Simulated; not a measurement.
# Local environments in amorphous Si0.7Ge0.3 (77 atoms)

Density of this cell: 3.20 g/cm³. The cell holds 77 atoms: 54 Si and 23 Ge. Its edges and angles: a = 11.826 Å, b = 11.826 Å, c = 11.826 Å, α = 90.0°, β = 90.0°, γ = 90.0°. 77 atoms (54 Si, 23 Ge) placed at random at 3.2 g/cm³, melted at 3500 K for 10 ps at fixed volume with the Tersoff potential (Tersoff, Phys. Rev. B 39, 5566 (1989)). Quenched from 3500 K to 500 K at 20 K/ps and fixed volume, annealed at 1200 K for 50 ps, held 5 ps, then minimised at fixed cell.

Computed with an electronic-structure code: Kohn-Sham DFT, PBE, PAW (set soft_2), plane waves; cutoff 420 eV, Γ point, fermi-dirac smearing of 0.025 eV. Geometry: the geometry as built.

The whole cell was solved; only parts of it are printed.

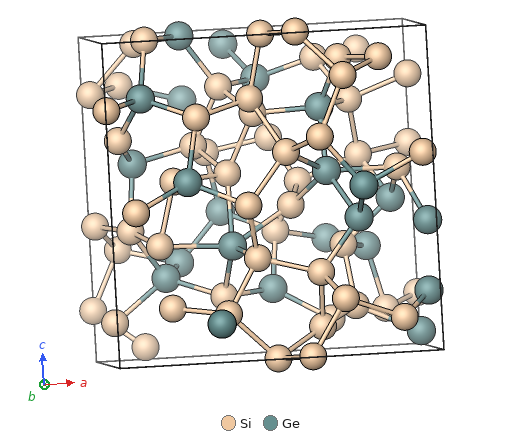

The whole cell (silicon light orange, germanium teal). Some periodic images of atoms are drawn too.

A closer look about Si1, which has 5 bonded neighbours where the commonest count for Si is 4: 22 atoms, nearest first, numbered in the order of the input, with positions taken from that point.

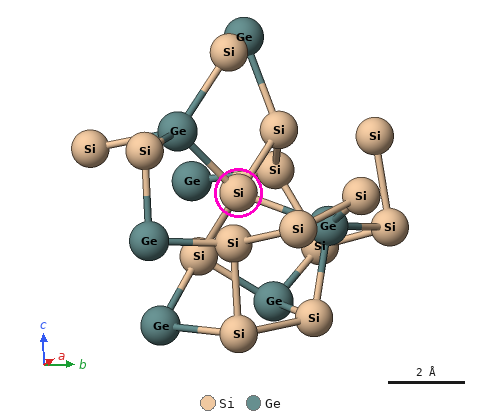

The atoms of the table, within 4.5 Å (arrows a, b, c point along x, y, z); some may hide others; the central atom is ringed.

| atom | x | y | z | distance (Å) | bonds | Löwdin charge (e) | Fx | Fy | Fz (eV/Å) |
| --- | --- | --- | --- | --- | --- | --- | --- | --- | --- |
| Si1 | 0.00 | 0.00 | 0.00 | 0.00 | 5 | 0.04 | -0.19 | -0.12 | 0.53 |
| Si21 | -1.78 | -0.69 | -1.49 | 2.42 | 4 | 0.08 | 0.34 | -0.64 | -0.19 |
| Ge62 | 0.78 | -1.81 | 1.52 | 2.49 | 4 | -0.05 | 0.20 | -0.36 | -0.12 |
| Si33 | -1.06 | 1.37 | 1.82 | 2.51 | 4 | 0.07 | -0.04 | 0.06 | -0.05 |
| Si48 | 1.89 | -0.60 | -1.58 | 2.53 | 4 | 0.14 | 0.38 | 0.40 | -0.78 |
| Ge56 | 0.64 | 2.28 | -0.93 | 2.54 | 4 | -0.01 | -0.30 | -0.12 | -0.43 |
| Ge66 | -1.93 | 1.36 | -2.65 | 3.55 | 4 | -0.01 | -0.23 | -0.41 | -0.30 |
| Si14 | 1.12 | -0.47 | 3.60 | 3.80 | 4 | 0.10 | -0.31 | -0.15 | 0.35 |
| Si26 | -3.24 | 1.76 | 1.01 | 3.82 | 4 | 0.07 | 0.26 | 0.23 | -0.01 |
| Si25 | 0.41 | 1.91 | -3.36 | 3.88 | 5 | 0.04 | 0.17 | 0.21 | 0.29 |
| Si12 | 2.92 | 2.65 | -0.39 | 3.96 | 4 | 0.06 | 0.59 | -0.33 | 0.18 |
| Ge70 | 2.25 | -2.97 | -1.58 | 4.05 | 4 | -0.03 | -0.05 | -0.21 | -0.11 |
| Ge64 | -0.86 | -1.97 | -3.46 | 4.07 | 5 | -0.05 | -0.15 | 0.29 | 0.51 |
| Si49 | -0.63 | -3.86 | 1.20 | 4.09 | 4 | 0.04 | -0.10 | -0.15 | -0.16 |
| Si36 | 1.29 | -0.35 | -3.91 | 4.14 | 5 | 0.06 | -0.01 | 0.09 | 0.05 |
| Si17 | 2.67 | -3.16 | 0.76 | 4.20 | 4 | 0.09 | -0.28 | 0.22 | 0.27 |
| Si28 | -2.91 | 2.87 | -1.04 | 4.22 | 4 | 0.05 | -0.28 | 0.19 | -0.15 |
| Si40 | -0.64 | 3.87 | 1.64 | 4.25 | 5 | 0.00 | 0.00 | 0.10 | 0.21 |
| Si42 | 3.96 | 0.68 | -1.42 | 4.26 | 5 | 0.04 | -0.28 | 0.00 | 0.42 |
| Ge55 | -1.14 | 0.47 | 4.29 | 4.47 | 5 | -0.06 | 0.35 | 0.07 | -0.27 |
| Si47 | -0.97 | 4.32 | -0.75 | 4.49 | 5 | 0.02 | 0.02 | -0.03 | -0.41 |
| Ge71 | -4.46 | -0.22 | 0.83 | 4.54 | 4 | 0.00 | -0.34 | 0.11 | 0.04 |

The column of bonds counts only the pairs Si-Si within 2.83 Å, Si-Ge within 2.93 Å, Ge-Ge within 2.98 Å; other neighbours, such as metal atoms beside each other in a compound, aren't counted, and periodic images can show an atom twice.

The surroundings of Si48, which bears the longest force, nearest first, numbered as they follow in the input and with coordinates relative to it.

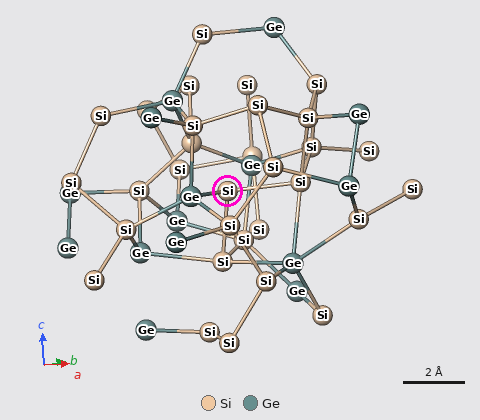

The atoms of the table, within 6.3 Å (arrows a, b, c point along x, y, z); some may hide others; the central atom is ringed.

| atom | x | y | z | distance (Å) | bonds | Löwdin charge (e) | Fx | Fy | Fz (eV/Å) |
| --- | --- | --- | --- | --- | --- | --- | --- | --- | --- |
| Si48 | 0.00 | 0.00 | 0.00 | 0.00 | 4 | 0.14 | 0.38 | 0.40 | -0.78 |
| Ge70 | 0.36 | -2.37 | -0.01 | 2.40 | 4 | -0.03 | -0.05 | -0.21 | -0.11 |
| Si36 | -0.60 | 0.25 | -2.34 | 2.43 | 5 | 0.06 | -0.01 | 0.09 | 0.05 |
| Si42 | 2.07 | 1.28 | 0.16 | 2.44 | 5 | 0.04 | -0.28 | 0.00 | 0.42 |
| Si1 | -1.89 | 0.60 | 1.58 | 2.53 | 5 | 0.04 | -0.19 | -0.12 | 0.53 |
| Ge56 | -1.25 | 2.88 | 0.65 | 3.20 | 4 | -0.01 | -0.30 | -0.12 | -0.43 |
| Ge76 | 2.07 | 0.62 | -2.47 | 3.28 | 5 | 0.00 | 0.07 | 0.09 | 0.15 |
| Si25 | -1.48 | 2.51 | -1.78 | 3.41 | 5 | 0.04 | 0.17 | 0.21 | 0.29 |
| Ge62 | -1.11 | -1.21 | 3.10 | 3.51 | 4 | -0.05 | 0.20 | -0.36 | -0.12 |
| Si17 | 0.78 | -2.56 | 2.34 | 3.55 | 4 | 0.09 | -0.28 | 0.22 | 0.27 |
| Ge64 | -2.75 | -1.37 | -1.88 | 3.60 | 5 | -0.05 | -0.15 | 0.29 | 0.51 |
| Si12 | 1.02 | 3.25 | 1.19 | 3.61 | 4 | 0.06 | 0.59 | -0.33 | 0.18 |
| Si21 | -3.67 | -0.09 | 0.08 | 3.67 | 4 | 0.08 | 0.34 | -0.64 | -0.19 |
| Si13 | -1.66 | -3.38 | -0.99 | 3.89 | 4 | 0.07 | -0.29 | -0.14 | 0.37 |
| Si41 | 3.07 | 0.66 | 2.31 | 3.90 | 4 | 0.06 | -0.21 | 0.01 | 0.18 |
| Si51 | 2.47 | -3.02 | -0.96 | 4.02 | 4 | 0.09 | 0.11 | 0.11 | 0.35 |
| Si53 | 2.82 | -1.60 | 2.90 | 4.35 | 4 | 0.03 | 0.04 | 0.19 | -0.34 |
| Si20 | 2.80 | -1.73 | -2.91 | 4.39 | 4 | 0.05 | 0.20 | -0.09 | -0.10 |
| Ge66 | -3.82 | 1.96 | -1.07 | 4.43 | 4 | -0.01 | -0.23 | -0.41 | -0.30 |
| Si32 | 2.01 | 2.53 | 3.30 | 4.61 | 4 | 0.08 | -0.02 | -0.04 | -0.61 |
| Si27 | 4.33 | 1.42 | -1.12 | 4.69 | 5 | 0.01 | 0.20 | 0.16 | -0.11 |
| Si35 | -0.34 | -0.98 | -4.58 | 4.70 | 4 | 0.03 | -0.49 | 0.07 | 0.13 |
| Si4 | 3.99 | -2.45 | 0.90 | 4.76 | 4 | 0.05 | -0.07 | -0.13 | 0.34 |
| Si33 | -2.95 | 1.97 | 3.39 | 4.91 | 4 | 0.07 | -0.04 | 0.06 | -0.05 |
| Si49 | -2.52 | -3.26 | 2.78 | 4.97 | 4 | 0.04 | -0.10 | -0.15 | -0.16 |
| Ge59 | -0.21 | 3.54 | -3.58 | 5.04 | 4 | 0.01 | -0.01 | 0.09 | 0.30 |
| Si22 | 1.79 | 2.34 | -4.32 | 5.23 | 4 | 0.08 | 0.04 | -0.11 | -0.21 |
| Si14 | -0.77 | 0.13 | 5.18 | 5.24 | 4 | 0.10 | -0.31 | -0.15 | 0.35 |
| Si7 | -3.00 | -4.42 | 0.66 | 5.39 | 4 | 0.05 | 0.16 | 0.34 | -0.21 |
| Ge67 | -2.83 | -1.22 | -4.45 | 5.41 | 4 | 0.00 | 0.19 | 0.26 | 0.30 |
| Ge65 | 5.56 | -0.50 | 0.10 | 5.58 | 5 | -0.01 | -0.33 | 0.02 | -0.22 |
| Si38 | -2.60 | 4.71 | -1.58 | 5.61 | 4 | 0.11 | 0.04 | -0.12 | 0.11 |
| Si52 | 1.59 | -2.36 | -4.87 | 5.64 | 4 | 0.06 | 0.08 | 0.21 | 0.12 |
| Ge60 | 0.65 | 2.16 | 5.23 | 5.70 | 4 | -0.01 | 0.27 | 0.14 | -0.26 |
| Ge73 | 0.97 | -4.93 | 2.78 | 5.74 | 4 | -0.01 | 0.03 | 0.05 | -0.02 |
| Si47 | -2.86 | 4.92 | 0.83 | 5.75 | 5 | 0.02 | 0.02 | -0.03 | -0.41 |
| Si19 | 1.61 | 5.52 | 0.87 | 5.81 | 4 | 0.04 | 0.50 | -0.01 | -0.17 |
| Ge58 | -5.28 | -2.02 | -1.63 | 5.88 | 4 | 0.06 | 0.40 | 0.14 | -0.03 |
| Si28 | -4.80 | 3.47 | 0.54 | 5.95 | 4 | 0.05 | -0.28 | 0.19 | -0.15 |
| Ge72 | 2.10 | -5.43 | -1.33 | 5.97 | 4 | -0.01 | -0.28 | -0.13 | 0.06 |
| Si10 | -1.69 | -5.17 | -2.53 | 5.99 | 4 | 0.03 | -0.02 | 0.23 | -0.15 |
| Ge71 | 5.48 | 0.38 | 2.41 | 6.00 | 4 | 0.00 | -0.34 | 0.11 | 0.04 |
| Si40 | -2.53 | 4.47 | 3.21 | 6.06 | 5 | 0.00 | 0.00 | 0.10 | 0.21 |
| Si24 | 4.80 | 3.74 | -0.32 | 6.09 | 4 | 0.03 | 0.36 | -0.19 | 0.08 |
| Si26 | -5.13 | 2.36 | 2.58 | 6.21 | 4 | 0.07 | 0.26 | 0.23 | -0.01 |
| Ge65 | -6.27 | -0.50 | 0.10 | 6.29 | 5 | -0.01 | -0.33 | 0.02 | -0.22 |

The column of bonds counts only the pairs Si-Si within 2.83 Å, Si-Ge within 2.93 Å, Ge-Ge within 2.98 Å; other neighbours, such as metal atoms beside each other in a compound, aren't counted, and periodic images can show an atom twice.

Local excerpt of 46 atoms (numbers count through the whole input) about Si37, whose charge lies farthest from its element's mean; x, y, z are measured from there.

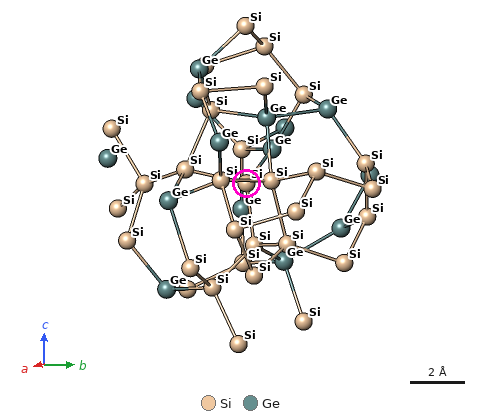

The atoms of the table, within 6.2 Å (arrows a, b, c point along x, y, z); some may hide others; the central atom is ringed.

| atom | x | y | z | distance (Å) | bonds | Löwdin charge (e) | Fx | Fy | Fz (eV/Å) |
| --- | --- | --- | --- | --- | --- | --- | --- | --- | --- |
| Si37 | 0.00 | 0.00 | 0.00 | 0.00 | 4 | 0.16 | 0.35 | -0.14 | -0.08 |
| Si5 | -0.11 | 0.32 | -2.30 | 2.32 | 4 | 0.03 | 0.13 | -0.17 | -0.15 |
| Si6 | 0.76 | -2.17 | 0.48 | 2.35 | 4 | 0.08 | -0.09 | 0.60 | 0.23 |
| Ge57 | -2.04 | 0.52 | 1.20 | 2.42 | 3 | -0.02 | -0.16 | -0.13 | -0.18 |
| Si31 | 2.09 | 1.38 | 0.24 | 2.52 | 5 | 0.01 | 0.46 | 0.07 | -0.36 |
| Si8 | 0.49 | -1.30 | 2.70 | 3.04 | 4 | 0.07 | -0.10 | 0.25 | -0.20 |
| Ge77 | 1.48 | 1.02 | 2.55 | 3.12 | 4 | 0.00 | -0.22 | -0.45 | 0.34 |
| Si2 | 1.58 | 1.92 | -2.13 | 3.27 | 4 | 0.04 | 0.10 | -0.09 | 0.29 |
| Ge69 | -2.23 | 1.02 | -2.97 | 3.85 | 4 | 0.00 | 0.11 | -0.06 | 0.38 |
| Ge55 | 3.08 | -2.29 | -0.58 | 3.88 | 5 | -0.06 | 0.35 | 0.07 | -0.27 |
| Si23 | 3.93 | -0.15 | 0.28 | 3.94 | 4 | 0.07 | -0.46 | 0.23 | -0.36 |
| Si3 | -0.61 | -3.99 | -0.17 | 4.04 | 4 | 0.00 | -0.08 | -0.11 | -0.19 |
| Si29 | -1.74 | 1.74 | 3.27 | 4.09 | 4 | 0.10 | 0.18 | -0.18 | 0.26 |
| Si26 | 0.98 | -1.00 | -3.87 | 4.11 | 4 | 0.07 | 0.26 | 0.23 | -0.01 |
| Ge63 | 0.18 | 3.06 | 2.87 | 4.19 | 4 | -0.01 | -0.01 | 0.32 | -0.10 |
| Si22 | -3.93 | -1.03 | 1.05 | 4.20 | 4 | 0.08 | 0.04 | -0.11 | -0.21 |
| Si54 | 0.04 | 4.51 | 0.87 | 4.60 | 4 | 0.05 | 0.04 | 0.16 | 0.08 |
| Si33 | 3.16 | -1.40 | -3.06 | 4.61 | 4 | 0.07 | -0.04 | 0.06 | -0.05 |
| Si15 | -1.28 | 4.34 | -1.16 | 4.67 | 4 | 0.06 | 0.11 | 0.11 | -0.11 |
| Ge61 | -3.19 | 2.95 | -1.72 | 4.67 | 4 | 0.00 | 0.04 | -0.11 | 0.01 |
| Si44 | 0.33 | 3.84 | -2.82 | 4.78 | 4 | 0.05 | 0.09 | 0.37 | 0.11 |
| Si34 | 3.41 | 3.36 | 0.69 | 4.84 | 4 | 0.07 | -0.12 | -0.27 | -0.06 |
| Si27 | -1.39 | -1.95 | 4.25 | 4.88 | 5 | 0.01 | 0.20 | 0.16 | -0.11 |
| Si32 | -3.71 | -0.84 | -3.15 | 4.94 | 4 | 0.08 | -0.02 | -0.04 | -0.61 |
| Si50 | 0.44 | -4.38 | -2.25 | 4.94 | 3 | 0.11 | 0.38 | -0.18 | 0.60 |
| Si40 | 3.57 | 1.11 | -3.24 | 4.95 | 5 | 0.00 | 0.00 | 0.10 | 0.21 |
| Ge71 | -0.24 | -2.99 | -4.04 | 5.03 | 4 | 0.00 | -0.34 | 0.11 | 0.04 |
| Ge66 | 2.28 | -1.40 | 4.31 | 5.07 | 4 | -0.01 | -0.23 | -0.41 | -0.30 |
| Si24 | -0.92 | 0.38 | 5.06 | 5.16 | 4 | 0.03 | 0.36 | -0.19 | 0.08 |
| Si38 | 3.50 | 1.34 | 3.80 | 5.34 | 4 | 0.11 | 0.04 | -0.12 | 0.11 |
| Ge60 | -5.07 | -1.21 | -1.22 | 5.35 | 4 | -0.01 | 0.27 | 0.14 | -0.26 |
| Ge76 | -3.65 | -2.75 | 2.90 | 5.41 | 5 | 0.00 | 0.07 | 0.09 | 0.15 |
| Si39 | 5.22 | 0.69 | -1.46 | 5.47 | 4 | 0.05 | -0.01 | -0.04 | 0.17 |
| Si41 | -2.65 | -2.70 | -4.14 | 5.61 | 4 | 0.06 | -0.21 | 0.01 | 0.18 |
| Si11 | -0.66 | -5.29 | 1.83 | 5.64 | 4 | 0.06 | -0.12 | -0.27 | -0.46 |
| Si43 | 2.20 | 5.24 | 0.06 | 5.68 | 4 | 0.04 | -0.50 | -0.25 | -0.08 |
| Ge67 | 3.28 | -4.59 | 0.93 | 5.71 | 4 | 0.00 | 0.19 | 0.26 | 0.30 |
| Si46 | -1.81 | 1.90 | -5.16 | 5.79 | 4 | 0.06 | -0.63 | -0.06 | 0.17 |
| Ge75 | -4.57 | 3.72 | 0.22 | 5.90 | 4 | -0.01 | -0.22 | -0.44 | 0.09 |
| Si25 | 4.62 | -0.86 | 3.60 | 5.92 | 5 | 0.04 | 0.17 | 0.21 | 0.29 |
| Si16 | -2.39 | -5.35 | -1.21 | 5.99 | 4 | 0.07 | 0.22 | 0.25 | -0.13 |
| Si30 | 5.21 | 2.99 | -0.72 | 6.05 | 4 | 0.07 | -0.09 | 0.15 | -0.28 |
| Si28 | 1.30 | 0.11 | 5.91 | 6.05 | 4 | 0.05 | -0.28 | 0.19 | -0.15 |
| Si28 | 1.30 | 0.11 | -5.91 | 6.06 | 4 | 0.05 | -0.28 | 0.19 | -0.15 |
| Ge59 | 5.90 | 0.17 | 1.80 | 6.17 | 4 | 0.01 | -0.01 | 0.09 | 0.30 |
| Ge59 | -5.93 | 0.17 | 1.80 | 6.20 | 4 | 0.01 | -0.01 | 0.09 | 0.30 |

The column of bonds counts only the pairs Si-Si within 2.83 Å, Si-Ge within 2.93 Å, Ge-Ge within 2.98 Å; other neighbours, such as metal atoms beside each other in a compound, aren't counted, and periodic images can show an atom twice.

A closer look about Si15, picked at random: 46 atoms, nearest first, numbered in the order of the input, with positions taken from that point.

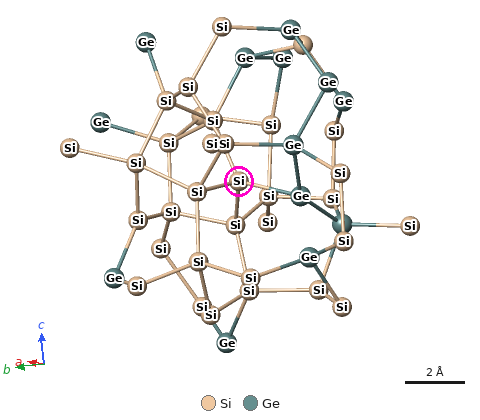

The atoms of the table, within 6.4 Å (arrows a, b, c point along x, y, z); some may hide others; the central atom is ringed.

| atom | x | y | z | distance (Å) | bonds | Löwdin charge (e) | Fx | Fy | Fz (eV/Å) |
| --- | --- | --- | --- | --- | --- | --- | --- | --- | --- |
| Si15 | 0.00 | 0.00 | 0.00 | 0.00 | 4 | 0.06 | 0.11 | 0.11 | -0.11 |
| Si44 | 1.61 | -0.49 | -1.66 | 2.37 | 4 | 0.05 | 0.09 | 0.37 | 0.11 |
| Si16 | -1.12 | 2.14 | -0.05 | 2.41 | 4 | 0.07 | 0.22 | 0.25 | -0.13 |
| Ge61 | -1.91 | -1.38 | -0.56 | 2.42 | 4 | 0.00 | 0.04 | -0.11 | 0.01 |
| Si54 | 1.32 | 0.18 | 2.03 | 2.43 | 4 | 0.05 | 0.04 | 0.16 | 0.08 |
| Si45 | 3.06 | 1.22 | -1.10 | 3.47 | 4 | 0.05 | 0.00 | -0.32 | 0.02 |
| Ge75 | -3.29 | -0.62 | 1.38 | 3.62 | 4 | -0.01 | -0.22 | -0.44 | 0.09 |
| Si3 | 0.67 | 3.50 | 0.99 | 3.70 | 4 | 0.00 | -0.08 | -0.11 | -0.19 |
| Si50 | 1.72 | 3.11 | -1.09 | 3.71 | 3 | 0.11 | 0.38 | -0.18 | 0.60 |
| Si52 | -2.85 | 1.77 | 1.66 | 3.75 | 4 | 0.06 | 0.08 | 0.21 | 0.12 |
| Si11 | 0.62 | 2.20 | 2.99 | 3.76 | 4 | 0.06 | -0.12 | -0.27 | -0.46 |
| Si43 | 3.47 | 0.90 | 1.22 | 3.79 | 4 | 0.04 | -0.50 | -0.25 | -0.08 |
| Si53 | -1.63 | 2.52 | -2.39 | 3.83 | 4 | 0.03 | 0.04 | 0.19 | -0.34 |
| Si2 | 2.85 | -2.41 | -0.97 | 3.86 | 4 | 0.04 | 0.10 | -0.09 | 0.29 |
| Ge69 | -0.95 | -3.32 | -1.81 | 3.90 | 4 | 0.00 | 0.11 | -0.06 | 0.38 |
| Si9 | 0.66 | -0.38 | -3.86 | 3.93 | 4 | 0.05 | -0.18 | 0.20 | -0.08 |
| Si5 | 1.17 | -4.02 | -1.14 | 4.34 | 4 | 0.03 | 0.13 | -0.17 | -0.15 |
| Ge73 | -3.47 | -0.80 | -2.51 | 4.36 | 4 | -0.01 | 0.03 | 0.05 | -0.02 |
| Ge63 | 1.46 | -1.28 | 4.03 | 4.47 | 4 | -0.01 | -0.01 | 0.32 | -0.10 |
| Ge57 | -0.76 | -3.82 | 2.36 | 4.55 | 3 | -0.02 | -0.16 | -0.13 | -0.18 |
| Si20 | -1.64 | 2.40 | 3.62 | 4.65 | 4 | 0.05 | 0.20 | -0.09 | -0.10 |
| Si37 | 1.28 | -4.34 | 1.16 | 4.67 | 4 | 0.16 | 0.35 | -0.14 | -0.08 |
| Si31 | 3.37 | -2.96 | 1.39 | 4.70 | 5 | 0.01 | 0.46 | 0.07 | -0.36 |
| Si46 | -0.53 | -2.43 | -4.00 | 4.71 | 4 | 0.06 | -0.63 | -0.06 | 0.17 |
| Si4 | -0.45 | 1.68 | -4.39 | 4.72 | 4 | 0.05 | -0.07 | -0.13 | 0.34 |
| Si17 | -3.66 | 1.56 | -2.95 | 4.96 | 4 | 0.09 | -0.28 | 0.22 | 0.27 |
| Si34 | 4.68 | -0.98 | 1.85 | 5.13 | 4 | 0.07 | -0.12 | -0.27 | -0.06 |
| Si29 | -0.47 | -2.60 | 4.43 | 5.16 | 4 | 0.10 | 0.18 | -0.18 | 0.26 |
| Ge71 | 1.04 | 4.50 | -2.88 | 5.45 | 4 | 0.00 | -0.34 | 0.11 | 0.04 |
| Si30 | -5.34 | -1.35 | 0.44 | 5.52 | 4 | 0.07 | -0.09 | 0.15 | -0.28 |
| Si49 | 4.86 | 0.86 | -2.51 | 5.54 | 4 | 0.04 | -0.10 | -0.15 | -0.16 |
| Ge68 | -3.96 | -1.80 | 3.44 | 5.54 | 4 | 0.02 | 0.11 | 0.11 | -0.16 |
| Si19 | -2.83 | -2.18 | -4.42 | 5.69 | 4 | 0.04 | 0.50 | -0.01 | -0.17 |
| Ge77 | 2.76 | -3.32 | 3.71 | 5.69 | 4 | 0.00 | -0.22 | -0.45 | 0.34 |
| Ge58 | 2.10 | 2.10 | 4.91 | 5.74 | 4 | 0.06 | 0.40 | 0.14 | -0.03 |
| Ge67 | 4.55 | 2.90 | 2.09 | 5.79 | 4 | 0.00 | 0.19 | 0.26 | 0.30 |
| Si41 | -1.37 | 4.79 | -2.98 | 5.80 | 4 | 0.06 | -0.21 | 0.01 | 0.18 |
| Ge72 | -2.34 | -1.30 | 5.21 | 5.86 | 4 | -0.01 | -0.28 | -0.13 | 0.06 |
| Si6 | 2.03 | 5.32 | 1.64 | 5.92 | 4 | 0.08 | -0.09 | 0.60 | 0.23 |
| Si51 | -1.97 | 1.10 | 5.58 | 6.02 | 4 | 0.09 | 0.11 | 0.11 | 0.35 |
| Si35 | -4.79 | 3.14 | 1.95 | 6.05 | 4 | 0.03 | -0.49 | 0.07 | 0.13 |
| Si32 | -2.44 | -5.17 | -1.99 | 6.06 | 4 | 0.08 | -0.02 | -0.04 | -0.61 |
| Ge74 | 2.19 | -0.08 | -5.72 | 6.12 | 4 | 0.00 | 0.24 | -0.20 | 0.00 |
| Si18 | -5.76 | -1.07 | -1.85 | 6.15 | 4 | 0.10 | -0.30 | 0.06 | 0.34 |
| Si40 | 4.85 | -3.23 | -2.08 | 6.19 | 5 | 0.00 | 0.00 | 0.10 | 0.21 |
| Si7 | 4.38 | -0.30 | -4.63 | 6.38 | 4 | 0.05 | 0.16 | 0.34 | -0.21 |

The column of bonds counts only the pairs Si-Si within 2.83 Å, Si-Ge within 2.93 Å, Ge-Ge within 2.98 Å; other neighbours, such as metal atoms beside each other in a compound, aren't counted, and periodic images can show an atom twice.

Neighbours are counted within 2.83 Å (Si-Si), 2.93 Å (Si-Ge), 2.98 Å (Ge-Ge).

Length of the force by element and coordination:

| element | coordination | atoms | mean length of the force (eV/Å) | spread | least | most |
| --- | --- | --- | --- | --- | --- | --- |
| Ge | all | 23 | 0.369 | 0.141 | 0.0656 | 0.608 |
| Ge | 3 | 1 | 0.276 | 0 | 0.276 | 0.276 |
| Ge | 4 | 18 | 0.366 | 0.141 | 0.0656 | 0.608 |
| Ge | 5 | 4 | 0.407 | 0.148 | 0.189 | 0.604 |
| Si | all | 54 | 0.403 | 0.176 | 0.0876 | 0.952 |
| Si | 3 | 1 | 0.730 | 0 | 0.730 | 0.730 |
| Si | 4 | 45 | 0.399 | 0.174 | 0.0876 | 0.952 |
| Si | 5 | 8 | 0.387 | 0.161 | 0.101 | 0.587 |

Löwdin charges by element and coordination (they lack the spilled electrons, 0.040 e an atom on average):

| element | coordination | atoms | mean charge (e) | spread | least | most |
| --- | --- | --- | --- | --- | --- | --- |
| Ge | all | 23 | -0.0081 | 0.0252 | -0.0647 | 0.0643 |
| Ge | 3 | 1 | -0.0179 | 0 | -0.0179 | -0.0179 |
| Ge | 4 | 18 | -0.0027 | 0.0222 | -0.0457 | 0.0643 |
| Ge | 5 | 4 | -0.03 | 0.0283 | -0.0647 | 7.0e-4 |
| Si | all | 54 | 0.0599 | 0.0317 | -8.0e-4 | 0.162 |
| Si | 3 | 1 | 0.110 | 0 | 0.110 | 0.110 |
| Si | 4 | 45 | 0.0648 | 0.0294 | -8.0e-4 | 0.162 |
| Si | 5 | 8 | 0.0262 | 0.0181 | 0.0019 | 0.0555 |

The quench rate of 20 K/ps is many orders above laboratory rates, so the cell is likely richer in defects and strain than a real sample. The network of bonds at the start is that of the classical potential that made the cell, and needn't be the one that DFT or experiment would give. Only the Γ point is sampled, in a cell whose shortest periodic width is 12 Å, which is coarse for a cell with partly filled levels. The Löwdin charges lack the electrons that the projection spills, 0.040 e an atom on average.

Measured cost: 27 s on 4 threads of Arm Neoverse V1, shared host (SCF and DOS, PBE, Si54Ge23, 77 atoms, k-mesh 1×1×1, cutoff 420 eV).

[Hosts, paths, dates, database ids (printed as entryN), source tags and the programs' standing remarks are cut or masked in the printed files.]
